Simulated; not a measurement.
# How KI expands on heating

KI (space group Fm3̄m, No. 225), with a = 6.817 Å. Computed with LDA phonons from the program in the quasi-harmonic approximation.

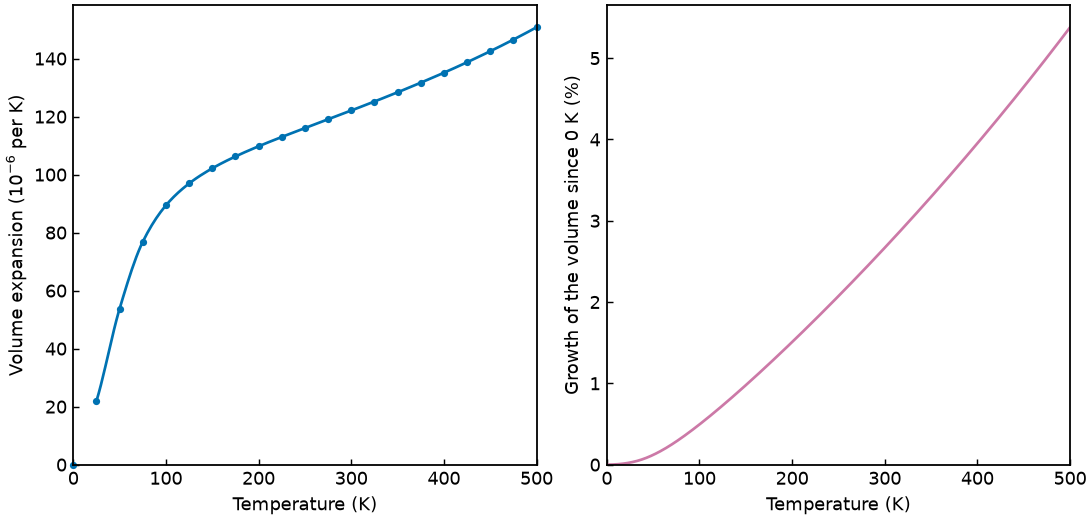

At 300 K the volume grows by 122.1 × 10⁻⁶ per kelvin, which is 40.7 × 10⁻⁶ for a length. From 0 to 500 K the volume grows by 5.38 % in all. The quasi-harmonic approximation behind this lets the phonons depend on the volume and on nothing else, which fails near melting.

Cost of the run (DFPT phonons, LDA, KI, 2 atoms, k-mesh 8×8×8, cutoff 420 eV, q-mesh 4×4×4): 3.2 min of wall time on 4 threads of Arm Neoverse V1, shared host.
